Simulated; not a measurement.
**Collinear magnetic orders of TiCrCuS4**

Wanted: the moments of TiCrCuS4 and the energy of each order that was tried.

Main program and level: unnamed code; PBEsol with U = 3.5 eV on Cr d, U = 6 eV on Cu d and U = 3 eV on Ti d; plane-wave spin-polarised DFT, collinear, default PAW files, self-consistent single point.

**1. Set-up**

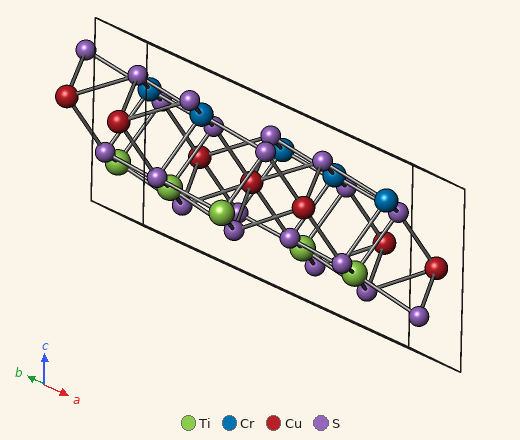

The cell as given, slightly off an axis (titanium green, chromium blue, copper red, sulfur purple). 1×2×1 cells are drawn. This picture shows the conventional cell, with its axes. Some periodic images of atoms are drawn too.

Structure file:

```cif
data_structure
_symmetry_space_group_name_H-M 'Cm'
_symmetry_Int_Tables_number 8
_cell_length_a 12.8982
_cell_length_b 3.4609
_cell_length_c 5.9356
_cell_angle_alpha 90.000
_cell_angle_beta 117.255
_cell_angle_gamma 90.000
_cell_volume 235.54
loop_
_atom_site_label
_atom_site_type_symbol
_atom_site_symmetry_multiplicity
_atom_site_Wyckoff_symbol
_atom_site_fract_x
_atom_site_fract_y
_atom_site_fract_z
_atom_site_occupancy
Ti1 Ti 2 a 0.74434 0.50000 0.26640 1
Cr1 Cr 2 a 0.75609 0.00000 0.74374 1
Cu1 Cu 2 a 0.99869 0.50000 0.49875 1
S1 S 2 a 0.87638 0.50000 0.70591 1
S2 S 2 a 0.62217 0.00000 0.29277 1
S3 S 2 a 0.86596 0.00000 0.19820 1
S4 S 2 a 0.63638 0.50000 0.79423 1
```

**2. Run 1 (ferro +++)**

The first start has every moment pointing the same way.

Input file input.yaml:

```yaml
crystal:
  lattice:
    - [6.4490902561, -1.73043793, 0.0]
    - [6.4490902561, 1.73043793, 0.0]
    - [-2.718183582, 0.0, 5.2765861753]
  atoms:
    - { symbol: Ti, position: [0.75566472, 0.75566472, 0.73360202], spin: 1.0 }
    - { symbol: Cr, position: [0.24390579, 0.24390579, 0.25626287], spin: 3.0 }
    - { symbol: Cu, position: [0.50131492, 0.50131492, 0.50125225], spin: 1.0 }
    - { symbol: S, position: [0.62362233, 0.62362233, 0.29408598] }
    - { symbol: S, position: [0.37782853, 0.37782853, 0.70722896] }
    - { symbol: S, position: [0.13404225, 0.13404225, 0.80180048] }
    - { symbol: S, position: [0.86362146, 0.86362146, 0.20576844] }
magnetization:
  spin_polarized: true
kpoints:
  mp_grid: { grid: [8, 8, 6] }
hamiltonian:
  xc: pbesol
  hubbard:
    sites:
      - { species: Cr, l: d, u_eff: 3.5 }
      - { species: Cu, l: d, u_eff: 6.0 }
      - { species: Ti, l: d, u_eff: 3.0 }
    projectors: ortho-atomic
scf:
  occupations: { method: fermi_dirac, width: 0.05 }
checkpoint:
  write: ground.run
  compress: false
  write_wavefunctions: false
  write_every: 100000
```

On the command line:

```bash
$ dft run input.yaml --threads 4 --pin off --max-ram 8192MiB --backend cpu --events-out ev --progress --plain --runs-dir out
```

Numbers of over 12 decimals in the logs are rounded to 6 here.

The log of the run:

```text
Engine: dft, aarch64-unknown-linux-gnu
Pseudopotentials: kind: paw
Pseudopotential: Ti, paw, valence charge 12, recommended cutoff 420 eV (normal), Ti.paw
Pseudopotential: Cr, paw, valence charge 14, recommended cutoff 420 eV (normal), Cr.paw
Pseudopotential: Cu, paw, valence charge 19, recommended cutoff 420 eV (normal), Cu.paw
Pseudopotential: S, paw, valence charge 6, recommended cutoff 420 eV (normal), S.paw
Functional definition: PBEsol
  exchange = pbesol_x
  correlation = pbesol_c
Crystal: 7 atoms, lattice volume = 117.771 Å³
Basis set: ecut = 420 eV, 2275 PW (Γ)
Bands: 45, of which v1, the nominal top of the filled ones, is band 35 counted from 1 (34 counted from 0)
Symmetry: 2 space group operations
Space group: Cm (ITA 8), of the structure as read, at distance tolerance 4.9e-5 Å
Magnetic group: BNS 8.32 (UNI 39), of the structure as read, at distance tolerance 4.9e-5 Å
k-points: 114 of 384 (time reversal used)
Non-local potential: Ti, projectors of the file, l = 0: 3, l = 1: 2, l = 2: 3, l = 3: 1
Non-local potential: Cr, projectors of the file, l = 0: 3, l = 1: 2, l = 2: 3, l = 3: 1
Non-local potential: Cu, projectors of the file, l = 0: 3, l = 1: 2, l = 2: 3, l = 3: 1
Non-local potential: S, projectors of the file, l = 0: 2, l = 1: 2, l = 2: 2
PAW form: soft (Blöchl's): semilocal exchange-correlation on the pseudo side does not see the compensation charge
PAW frozen core: Ti, regenerated for the run's functional, and the local potential with it (the file was generated under x = pbe(κ = 0.804, μ = 0.219515), c = pbe(β = 0.066725))
PAW frozen core: Cr, regenerated for the run's functional, and the local potential with it (the file was generated under x = pbe(κ = 0.804, μ = 0.219515), c = pbe(β = 0.066725))
PAW frozen core: Cu, regenerated for the run's functional, and the local potential with it (the file was generated under x = pbe(κ = 0.804, μ = 0.219515), c = pbe(β = 0.066725))
PAW frozen core: S, regenerated for the run's functional, and the local potential with it (the file was generated under x = pbe(κ = 0.804, μ = 0.219515), c = pbe(β = 0.066725))
PAW one-centre angular grid: Ti, 590 points (default); XC on 64 Gauss nodes
PAW one-centre angular grid: Cr, 590 points (default); XC on 64 Gauss nodes
PAW one-centre angular grid: Cu, 590 points (default); XC on 64 Gauss nodes
PAW one-centre angular grid: S, 110 points (default); XC on 64 Gauss nodes
Initial density: superposition of atomic densities (chi_scale 0.1, normalization cell, long waves kept (reshape's long-wave potential 0.07 eV rms))
Starting moments: Σ|m| = 5 μB on 3 of 7 sites
Initial wavefunctions: pseudopotential atomic-orbital guess
Functional: x = pbesol(κ = 0.804, μ = 0.123457), c = pbesol(β = 0.046)
SCF iter   1: F=—  HF=-15955.251116 eV  |F-HF|=—  |Δ(HF+E_count)|=         —  Δρ=1.48e-1 (↑1.27e-1 ↓1.48e-1)  dr2=1.21e2  dr2_m=1.24e0  M=6.538 μB ∫|m|=7.106 μB  β_m=1.00  ethr=3.10e-3  ⟨swp⟩=7.6  Hψ=42063  notcnv=0  defer=10
preconditioner: auto → Kerker (q_TF=auto, 2.496 Å⁻¹)  [metal: Δε(μ)=0.001 eV  Ē_g=7.294 eV  σ=0.050 eV  W_gap=0.00  n_scr=38 (ndim 8)  ℏωp=23.0 eV  f_vac=0.005  D(μ)=7.07/eV (n_scr^D=80)]
spin=Collinear: Kerker preconditioning applied to the charge; magnetization (m = ρ↑ − ρ↓) channel mixes plain (no charge-response kernel on spin).
SCF iter   2: F=—  HF=-15955.494372 eV  |F-HF|=—  |Δ(HF+E_count)|=   2.43e-1  Δρ=1.30e-1 (↑6.67e-2 ↓1.30e-1)  dr2=1.55e1  dr2_m=5.84e0  M=3.000 μB ∫|m|=4.465 μB  β_m=0.30  ethr=3.10e-3  ⟨swp⟩=4.0  Hψ=30005  notcnv=0  defer=205
preconditioner: auto → Resta (q_TF=auto, 2.496 Å⁻¹)  ε∞=7.1  [insulator: Δε(μ)=0.562 eV  Ē_g=9.262 eV  σ=0.050 eV  W_gap=0.99  n_scr=38 (ndim 8)  ℏωp=23.0 eV  f_vac=0.005  D(μ)=0.00/eV (n_scr^D=0)  ε∞_Penn≈7.1]
spin=Collinear: Resta preconditioning applied to the charge; magnetization (m = ρ↑ − ρ↓) channel mixes plain (no charge-response kernel on spin).
SCF iter   3: F=—  HF=-15951.831855 eV  |F-HF|=—  |Δ(HF+E_count)|=    3.66e0  Δρ=7.13e-2 (↑4.75e-2 ↓7.13e-2)  dr2=3.98e0  dr2_m=2.79e0  M=3.004 μB ∫|m|=4.482 μB  β_m=0.30  ethr=3.10e-3  ⟨swp⟩=2.9  Hψ=22807  notcnv=0  defer=762
SCF iter   4: F=—  HF=-15951.659550 eV  |F-HF|=—  |Δ(HF+E_count)|=   1.72e-1  Δρ=4.36e-2 (↑4.36e-2 ↓2.70e-2)  dr2=2.12e0  dr2_m=1.11e0  M=3.282 μB ∫|m|=4.766 μB  β_m=0.30  ethr=3.10e-3  ⟨swp⟩=3.1  Hψ=22937  notcnv=0  defer=763
SCF iter   5: F=—  HF=-15951.677608 eV  |F-HF|=—  |Δ(HF+E_count)|=   1.81e-2  Δρ=3.11e-2 (↑3.11e-2 ↓2.31e-2)  dr2=3.40e-1  dr2_m=7.40e-1  M=3.083 μB ∫|m|=4.569 μB  β_m=0.30  ethr=3.08e-3  ⟨swp⟩=2.3  Hψ=11824  notcnv=0  defer=645
SCF iter   6: F=—  HF=-15951.759647 eV  |F-HF|=—  |Δ(HF+E_count)|=   8.20e-2  Δρ=2.43e-2 (↑1.76e-2 ↓2.43e-2)  dr2=2.16e-1  dr2_m=4.41e-1  M=3.008 μB ∫|m|=4.388 μB  β_m=0.30  ethr=4.93e-4  ⟨swp⟩=2.8  Hψ=20633  notcnv=0  defer=489
Mixer restart at iter 6: flushing history
spin-set hold released at iteration 6 (site moments contracting): the magnetisation degrees of freedom join the quasi-Newton model from the next iteration; the mixer history was flushed
SCF iter   7: F=—  HF=-15951.823650 eV  |F-HF|=—  |Δ(HF+E_count)|=   6.40e-2  Δρ=1.49e-2 (↑1.49e-2 ↓1.49e-2)  dr2=1.42e-2  dr2_m=2.36e-1  M=3.010 μB ∫|m|=4.347 μB  β_m=0.55  ethr=3.13e-4  ⟨swp⟩=2.2  Hψ=16734  notcnv=0  defer=545
SCF iter   8: F=—  HF=-15951.963439 eV  |F-HF|=—  |Δ(HF+E_count)|=   1.40e-1  Δρ=1.02e-2 (↑8.26e-3 ↓1.02e-2)  dr2=2.35e-1  dr2_m=3.70e-2  M=3.000 μB ∫|m|=4.145 μB  β_m=0.51  ethr=2.06e-5  ⟨swp⟩=2.2  Hψ=19905  notcnv=0  defer=542
SCF iter   9: F=—  HF=-15951.945959 eV  |F-HF|=—  |Δ(HF+E_count)|=   1.75e-2  Δρ=2.05e-3 (↑2.05e-3 ↓2.03e-3)  dr2=2.50e-3  dr2_m=3.86e-3  M=3.000 μB ∫|m|=4.056 μB  β_m=0.75  ethr=2.06e-5  ⟨swp⟩=2.5  Hψ=21271  notcnv=0  defer=455
SCF iter  10: F=—  HF=-15951.952014 eV  |F-HF|=—  |Δ(HF+E_count)|=   6.05e-3  Δρ=1.83e-3 (↑1.83e-3 ↓1.31e-3)  dr2=3.50e-3  dr2_m=2.04e-3  M=3.000 μB ∫|m|=3.969 μB  β_m=0.88  ethr=3.63e-6  ⟨swp⟩=2.1  Hψ=18923  notcnv=0  defer=446
SCF iter  11: F=—  HF=-15951.955280 eV  |F-HF|=—  |Δ(HF+E_count)|=   3.27e-3  Δρ=7.47e-4 (↑7.47e-4 ↓2.92e-4)  dr2=9.31e-4  dr2_m=8.67e-5  M=3.000 μB ∫|m|=3.856 μB  β_m=0.90  ethr=3.63e-6  ⟨swp⟩=2.0  Hψ=19171  notcnv=0  defer=446
SCF iter  12: F=—  HF=-15951.955287 eV  |F-HF|=—  |Δ(HF+E_count)|=   7.26e-6  Δρ=3.57e-4 (↑3.57e-4 ↓1.25e-4)  dr2=3.28e-4  dr2_m=2.56e-5  M=3.000 μB ∫|m|=3.856 μB  β_m=0.86  ethr=1.35e-6  ⟨swp⟩=2.0  Hψ=16260  notcnv=0  defer=446
SCF iter  13: F=—  HF=-15951.955288 eV  |F-HF|=—  |Δ(HF+E_count)|=   1.99e-7  Δρ=2.05e-4 (↑2.05e-4 ↓1.82e-4)  dr2=1.03e-4  dr2_m=6.56e-6  M=3.000 μB ∫|m|=3.854 μB  β_m=0.77  ethr=4.75e-7  ⟨swp⟩=2.0  Hψ=15565  notcnv=0  defer=446
SCF iter  14: F=—  HF=-15951.955276 eV  |F-HF|=—  |Δ(HF+E_count)|=   1.13e-5  Δρ=2.72e-5 (↑1.78e-5 ↓2.72e-5)  dr2=2.04e-6  dr2_m=2.58e-7  M=3.000 μB ∫|m|=3.848 μB  β_m=0.88  ethr=1.49e-7  ⟨swp⟩=2.0  Hψ=13953  notcnv=0  defer=446
SCF iter  15: F=—  HF=-15951.955277 eV  |F-HF|=—  |Δ(HF+E_count)|=   7.64e-7  Δρ=1.46e-5 (↑1.46e-5 ↓1.34e-5)  dr2=6.76e-7  dr2_m=3.87e-8  M=3.000 μB ∫|m|=3.848 μB  β_m=0.94  ethr=2.95e-9  ⟨swp⟩=2.0  Hψ=17464  notcnv=0  defer=446
SCF iter  16: F=—  HF=-15951.955277 eV  |F-HF|=—  |Δ(HF+E_count)|=   7.89e-8  Δρ=1.14e-5 (↑1.14e-5 ↓9.32e-6)  dr2=4.23e-7  dr2_m=4.35e-9  M=3.000 μB ∫|m|=3.848 μB  β_m=0.88  ethr=9.80e-10  ⟨swp⟩=2.0  Hψ=17185  notcnv=0  defer=446
SCF iter  17: F=—  HF=-15951.955277 eV  |F-HF|=—  |Δ(HF+E_count)|=   2.89e-8  Δρ=5.65e-6 (↑5.65e-6 ↓4.77e-6)  dr2=1.08e-7  dr2_m=1.31e-9  M=3.000 μB ∫|m|=3.847 μB  β_m=0.94  ethr=6.14e-10  ⟨swp⟩=1.1  Hψ=9865  notcnv=0  defer=446
SCF iter  18: F=-15951.955277 eV  HF=-15951.955277 eV  |F-HF|=7.71e-9  |Δ(HF+E_count)|=   9.19e-9  Δρ=1.52e-6 (↑1.52e-6 ↓9.33e-7)  dr2=7.43e-9  dr2_m=2.49e-10  M=3.000 μB ∫|m|=3.847 μB  ethr=1.45e-10  ⟨swp⟩=2.0  Hψ=19038  notcnv=0
SCF 1 converged in 18 iterations: F = -15951.955277 eV  dr2 = 7.43e-9
  greatest PAW one-centre occupation: 1.000 electrons in one spin orbital (limit 2), on the Cu atom at site 2 (counted from 0), in its partial waves of l = 0
SCF converged after 18 iterations
Magnetization: 2.9999 μB (35.9999 up, 33.0001 down)
Absolute magnetization: 3.8513 μB (∫|ρ↑−ρ↓|, with the PAW one-centre terms)
Spin contamination: 0.1837 ħ² per cell (⟨S²⟩ above its minimum at these occupations)
Per-site moments (μB) at R_I (Å): [(0.056131, 0.979366), (2.892092, 0.990926), (-0.016487, 0.991490), (-0.082882, 0.979366), (-0.043965, 0.987215), (-0.052218, 0.992015), (-0.098172, 1.001314)]
Free energy (F): -15951.955277 eV
Harris-Foulkes:  -15951.955277 eV  (|F-HF|=7.71e-9)
Internal energy: -15951.955046 eV  (E = F + TS)
E sigma→0 (E₀):  -15951.955162 eV
Entropy (-TS):   -0.000231 eV (-0.033 meV/atom)
Fermi energy:    9.763193 eV
--- Per-component energies (eV) ---
  E_band       = -917.412754
  E_kinetic    = 1342.811604
  E_local      = -9321.764713  (includes V_loc(G=0)·N_el)
  E_nonlocal   = 612.333784
  E_hartree    = 4073.601811
  E_xc         = -708.102616
  E_vxc        = -762.973550  (∫ρ·V_xc dr)
  E_hubbard    = 5.150853  (on-site DFT+U / exact-exchange correction)
  E_vhub       = -31.457447  (the Hubbard potential's part of the band-sum identity)
  E_paw        = -6166.963849  (= ΣΔE_a)
  E_vpaw       = -903.568137  (= ΣTr[D̂ρ^β])
  E_aug_tail   = 0.000771  (compensation charges beyond the density's cutoff)
  E_ewald      = -5789.776074
  E_core_change = 0.753383  (= ΣΔE_core)
  E_smearing   = -0.000231  (= −TS)
  E_closure    = -0.000000  (closes the sum)
  Σ components = -15951.955277   (vs F -15951.955277, Δ=0.00e0)
Occupation matrices written to <dir>
```

Elapsed: 58 s, on 4 threads of Arm Neoverse V1, shared host; peak memory 1.2 GiB; 3.7 min of CPU time.

In the SCF lines HF is the Harris–Foulkes energy and dr2 the Hartree energy of the density residual, in eV; the loop may stop once dr2 is under the threshold and the program's other checks hold. Hψ counts applications of the Hamiltonian.

Site moment by atom:

```
atom  site moment (μB)
 Ti1              0.06
 Cr2              2.89
 Cu3             -0.02
  S4             -0.08
  S5             -0.04
  S6             -0.05
  S7             -0.10
```

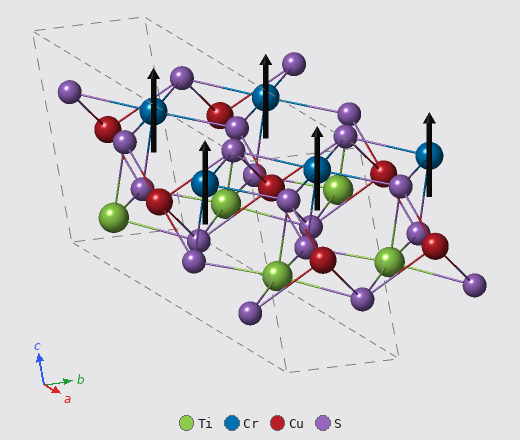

Site moment as arrows, the longest 2.89 μB. Up and down stand for the sign. Arrows give size and sign along the axis of quantisation, drawn up and down the page. 1×2×1 conventional cells are drawn. Some periodic images of atoms are drawn too.

The run ends ferromagnetic, with moments up to 2.89 μB; some typed moments fell under 0.15 μB.

**3. Run 2 (ferri ++−)**

Opposed moments come next; the k mesh has the same density, so that energies compare.

The shells start from the occupation matrices of the lowest run so far, in the hope that the orders share one orbital state.

Input file input.yaml:

```yaml
crystal:
  lattice:
    - [6.4490902561, -1.73043793, 0.0]
    - [6.4490902561, 1.73043793, 0.0]
    - [-2.718183582, 0.0, 5.2765861753]
  atoms:
    - { symbol: Ti, position: [0.75566472, 0.75566472, 0.73360202], spin: 1.0 }
    - { symbol: Cr, position: [0.24390579, 0.24390579, 0.25626287], spin: 3.0 }
    - { symbol: Cu, position: [0.50131492, 0.50131492, 0.50125225], spin: -1.0 }
    - { symbol: S, position: [0.62362233, 0.62362233, 0.29408598] }
    - { symbol: S, position: [0.37782853, 0.37782853, 0.70722896] }
    - { symbol: S, position: [0.13404225, 0.13404225, 0.80180048] }
    - { symbol: S, position: [0.86362146, 0.86362146, 0.20576844] }
magnetization:
  spin_polarized: true
kpoints:
  mp_grid: { grid: [8, 8, 6] }
hamiltonian:
  xc: pbesol
  hubbard:
    occupation_matrices:
      a0_more:
        matrix:
          - [0.3791, -0.0693, 0.0, -0.0005, 0.0]
          - [-0.0693, 0.2018, 0.0, 0.0092, 0.0]
          - [0.0, 0.0, 0.1671, 0.0, 0.0163]
          - [-0.0005, 0.0092, 0.0, 0.1773, 0.0]
          - [0.0, 0.0, 0.0163, 0.0, 0.4014]
      a0_less:
        matrix:
          - [0.3728, -0.0544, 0.0, 0.0025, 0.0]
          - [-0.0544, 0.1772, 0.0, 0.0096, 0.0]
          - [0.0, 0.0, 0.1675, 0.0, 0.0262]
          - [0.0025, 0.0096, 0.0, 0.1625, 0.0]
          - [0.0, 0.0, 0.0262, 0.0, 0.3752]
      a1_more:
        matrix:
          - [0.5726, 0.1003, 0.0, 0.0021, 0.0]
          - [0.1003, 0.9567, 0.0, 0.0017, 0.0]
          - [0.0, 0.0, 0.9682, 0.0, -0.0664]
          - [0.0021, 0.0017, 0.0, 0.9848, 0.0]
          - [0.0, 0.0, -0.0664, 0.0, 0.5371]
      a1_less:
        matrix:
          - [0.2543, -0.0444, 0.0, 0.0027, 0.0]
          - [-0.0444, 0.0831, 0.0, -0.0006, 0.0]
          - [0.0, 0.0, 0.0786, 0.0, 0.028]
          - [0.0027, -0.0006, 0.0, 0.0732, 0.0]
          - [0.0, 0.0, 0.028, 0.0, 0.2633]
      a2_more:
        matrix:
          - [0.9922, 0.0001, 0.0, 0.0043, 0.0]
          - [0.0001, 0.9784, 0.0, -0.0048, 0.0]
          - [0.0, 0.0, 0.986, 0.0, 0.0042]
          - [0.0043, -0.0048, 0.0, 0.9812, 0.0]
          - [0.0, 0.0, 0.0042, 0.0, 0.9903]
      a2_less:
        matrix:
          - [0.9904, 0.0029, 0.0, 0.0049, 0.0]
          - [0.0029, 0.9768, 0.0, -0.0104, 0.0]
          - [0.0, 0.0, 0.9824, 0.0, 0.0061]
          - [0.0049, -0.0104, 0.0, 0.9806, 0.0]
          - [0.0, 0.0, 0.0061, 0.0, 0.9868]
    sites:
      - { site: 0, l: d, u_eff: 3.0, starting_ns: [{ spin: up, occupation_matrix: a0_more }, { spin: down, occupation_matrix: a0_less }] }
      - { site: 1, l: d, u_eff: 3.5, starting_ns: [{ spin: up, occupation_matrix: a1_more }, { spin: down, occupation_matrix: a1_less }] }
      - { site: 2, l: d, u_eff: 6.0, starting_ns: [{ spin: up, occupation_matrix: a2_less }, { spin: down, occupation_matrix: a2_more }] }
    projectors: ortho-atomic
scf:
  occupations: { method: fermi_dirac, width: 0.05 }
  lower_state_search: "off"
checkpoint:
  write: ground.run
  compress: false
  write_wavefunctions: false
  write_every: 100000
```

The log of the run:

```text
[...]
Crystal: 7 atoms, lattice volume = 117.771 Å³
Basis set: ecut = 420 eV, 2275 PW (Γ)
Bands: 45, of which v1, the nominal top of the filled ones, is band 35 counted from 1 (34 counted from 0)
Symmetry: 2 space group operations
[...]
k-points: 114 of 384 (time reversal used)
[...]
Starting moments: Σ|m| = 5 μB on 3 of 7 sites
[...]
SCF iter   1: F=—  HF=-15955.059025 eV  |F-HF|=—  |Δ(HF+E_count)|=         —  Δρ=1.09e-1 (↑1.00e-1 ↓1.09e-1)  dr2=7.75e1  dr2_m=3.16e-1  M=3.354 μB ∫|m|=5.565 μB  β_m=0.30  ethr=3.10e-3  ⟨swp⟩=7.6  Hψ=42301  notcnv=0  defer=11
[...]
SCF iter  17: F=-15951.955277 eV  HF=-15951.955277 eV  |F-HF|=6.55e-9  |Δ(HF+E_count)|=  7.71e-10  Δρ=2.22e-6 (↑2.22e-6 ↓7.02e-7)  dr2=9.88e-9  dr2_m=1.13e-9  M=3.000 μB ∫|m|=3.848 μB  ethr=1.26e-10  ⟨swp⟩=1.0  Hψ=21865  notcnv=0
SCF 1 converged in 17 iterations: F = -15951.955277 eV  dr2 = 9.88e-9
[...]
SCF converged after 17 iterations
an eigenvalue changed by more than its tolerance at an iteration that met the thresholds in force, so the SCF went on 1 time: the last check found none over its tolerance
Magnetization: 2.9999 μB (35.9999 up, 33.0001 down)
Absolute magnetization: 3.8514 μB (∫|ρ↑−ρ↓|, with the PAW one-centre terms)
[...]
Per-site moments (μB) at R_I (Å): [(0.056137, 0.979366), (2.892111, 0.990926), (-0.016490, 0.991490), (-0.082889, 0.979366), (-0.043969, 0.987215), (-0.052222, 0.992015), (-0.098180, 1.001314)]
Free energy (F): -15951.955277 eV
[...]
Internal energy: -15951.955046 eV  (E = F + TS)
E sigma→0 (E₀):  -15951.955162 eV
Entropy (-TS):   -0.000231 eV (-0.033 meV/atom)
Fermi energy:    9.763203 eV
[...]
--- Specified on-site occupations, and those of the state reported ---
  electrons in the specified blocks: 17.1989 specified, 17.1989 found
  site 0 (l=d) ↑: largest change of an orbital's occupation 0.0001; electrons 1.3267 specified, 1.3265 found; spectral distance 0.0001
[...]
site 1 (l=d) ↓: largest change of an orbital's occupation 0.0001; electrons 0.7525 specified, 0.7525 found; spectral distance 0.0001
[...]
Occupation matrices written to <dir>
```

It took 59 s on 4 threads; peak memory 1.3 GiB; 3.7 min of CPU time.

Site moment by atom:

```
atom  site moment (μB)
 Ti1              0.06
 Cr2              2.89
 Cu3             -0.02
  S4             -0.08
  S5             -0.04
  S6             -0.05
  S7             -0.10
```

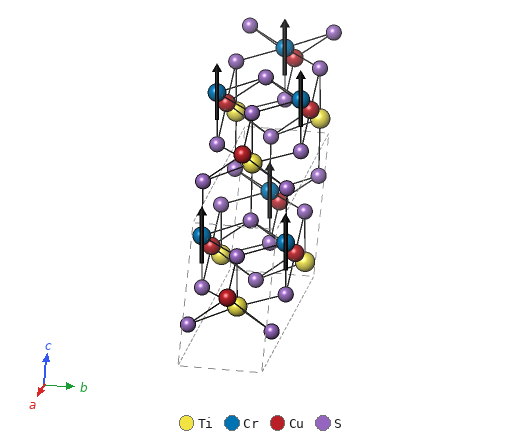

Site moment as arrows, the longest 2.89 μB. Up and down stand for the sign. Arrows give size and sign along the axis of quantisation, drawn up and down the page. 1×1×2 conventional cells are drawn. Some periodic images of atoms are drawn too.

The run ends ferromagnetic, with moments up to 2.89 μB; some typed moments fell under 0.15 μB.

[end of part 1 of 3]

[Logs and program files are shortened in this print: banners, set-up blocks, solver, clock and traceback lines can be left out without a mark of their own.]

[Logs are printed without paths, hosts, clocks, repeated set-up lines and the standing remarks that a program may print on its own settings, such as how far it seeks lower states.]

[Hosts, paths, dates, database ids (printed as entryN), source tags and the programs' standing remarks are cut or masked in the printed files.]

[Where a cell is said to come from a database of computed structures, the database is the Materials Project.]
